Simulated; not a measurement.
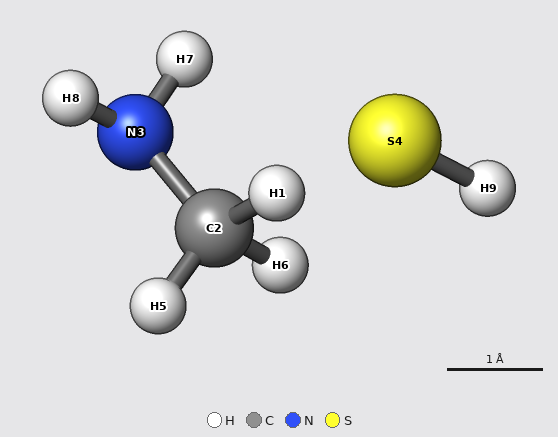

*The structure (ball-and-stick view, seen at a tilt; atoms are numbered from 1 in the order of the input).*

## CH$_{6}$NS: single-point calculation

The run: single-point calculation of CH$_{6}$NS, multiplicity 2. Method and program: UHF-CCSD(T), frozen core/def2-SVP.

The geometry is the reactant side of a reaction. The reaction was set up to form H1–S4 and to break H1–C2 (atoms counted from 1 in the order of the input); sticks are drawn by distance alone. The geometry comes from this level: PBE0-D4/def2-TZVP.

Input file
```yaml
crystal:
  periodic: [false, false, false]
  atoms:
    - {symbol: H, position_ang: [-0.638648, -0.174053, 0.020360]}
    - {symbol: C, position_ang: [0.267391, 0.141298, -0.617366]}
    - {symbol: N, position_ang: [1.239135, 0.889543, 0.097369]}
    - {symbol: S, position_ang: [-2.155415, -0.862745, 1.047447]}
    - {symbol: H, position_ang: [-0.149091, 0.720890, -1.442539]}
    - {symbol: H, position_ang: [0.691907, -0.786741, -1.003970]}
    - {symbol: H, position_ang: [1.654961, 0.376950, 0.861658]}
    - {symbol: H, position_ang: [0.891595, 1.774497, 0.437442]}
    - {symbol: H, position_ang: [-1.801936, -2.079641, 0.599598]}
basis:
  gaussian: {orbitals: def2-SVP}
magnetization: {spin_polarized: true, initial_magnetization: 1}
correlation: {method: ccsd_t}
scf: {omitted_lower_state_checks: [cluster_reference]}
```

Hardware: 4 threads of Arm Neoverse N1, 23 GiB of memory available, shared host.

Launched with:
```bash
dft run in.yaml --threads 4 --pin off --events-out ev --progress --plain --max-ram 9574MiB
```

Log
```
Functional definition: HF
  name "HF"
  cite "Fock, Z. Phys. 61, 126 (1930) doi:10.1007/BF01340294"
  parent pbe
  exchange = exact_x
  correlation = 0
these checks for a lower state are left out or cut short: cluster_reference
761 factors; integrals over basis functions are off by at most 1.1e-3 eV
mean field evaluation 1: about -13415.1624 eV, gradient 1.7e1 eV
mean field evaluation 2: about -13415.1658 eV, gradient 1.7e1 eV
mean field evaluation 4: about -13417.4050 eV, gradient 3.3e0 eV
mean field evaluation 8: about -13417.6263 eV, gradient 3.0e-1 eV
mean field evaluation 16: about -13417.4948 eV, gradient 1.1e0 eV
mean field -13417.62914420 eV, -493.0887762536 hartree, gradient 2.7e-6 eV, S^2 0.766253; 4 other end points of the search recorded, 0 dependent functions left out
7 core orbitals not correlated: weight in the atoms' cores, before any rotation towards them, 1.000 or more for the frozen orbitals, at most 0.000 for the correlated occupied ones
reference -13417.62914420 eV, -493.0887762536 hartree; 11, 10 occupied and 58, 59 virtual orbitals, 761 factors
second order -12.08287648 eV of doubles, -0.00000000 eV of singles
cycle   1  -13.02780865 eV  change   -9.4e-1 eV  update   7.6e-2
cycle   2  -13.38854216 eV  change   -3.6e-1 eV  update   2.4e-2
cycle   3  -13.45138108 eV  change   -6.3e-2 eV  update   1.6e-2
cycle   4  -13.45602992 eV  change   -4.6e-3 eV  update   7.6e-3
cycle   5  -13.45572465 eV  change    3.1e-4 eV  update   5.2e-3
cycle   6  -13.45608117 eV  change   -3.6e-4 eV  update   2.4e-3
cycle   7  -13.45603427 eV  change    4.7e-5 eV  update   7.7e-4
cycle   8  -13.45612111 eV  change   -8.7e-5 eV  update   4.0e-4
cycle   9  -13.45616173 eV  change   -4.1e-5 eV  update   2.4e-4
cycle  10  -13.45609555 eV  change    6.6e-5 eV  update   2.1e-4
cycle  11  -13.45612742 eV  change   -3.2e-5 eV  update   1.8e-4
cycle  12  -13.45618338 eV  change   -5.6e-5 eV  update   1.4e-4
cycle  13  -13.45619422 eV  change   -1.1e-5 eV  update   8.4e-5
cycle  14  -13.45620532 eV  change   -1.1e-5 eV  update   4.3e-5
cycle  15  -13.45617390 eV  change    3.1e-5 eV  update   2.1e-5
cycle  16  -13.45617236 eV  change    1.5e-6 eV  update   8.4e-6
```

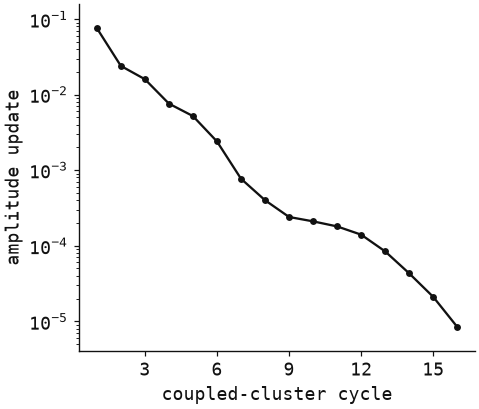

*Convergence of the coupled-cluster equations: amplitude update against the coupled-cluster cycle.*

The residual falls at every step.

```
perturbative correction -0.32243872 eV, -0.0118494043 hartree
Total energy: -13431.40775527 eV, -493.5951308711 hartree
Checks for a lower state left out: cluster_reference
```

Key numbers

| quantity | value |
| --- | --- |
| outcome | converged |
| total energy | −13431.4078 eV |
| mean-field energy | −13417.6291 eV |
| CCSD correlation | −13.4562 eV |
| (T) correction | −0.3224 eV |
| T1 diagnostic | 0.014 |
| ⟨S²⟩ | 0.766 |
| SCF solution under orbital rotations | stable |
| wall time | 7 s (CPU time 26 s) |
| peak memory | 0.41 GiB |
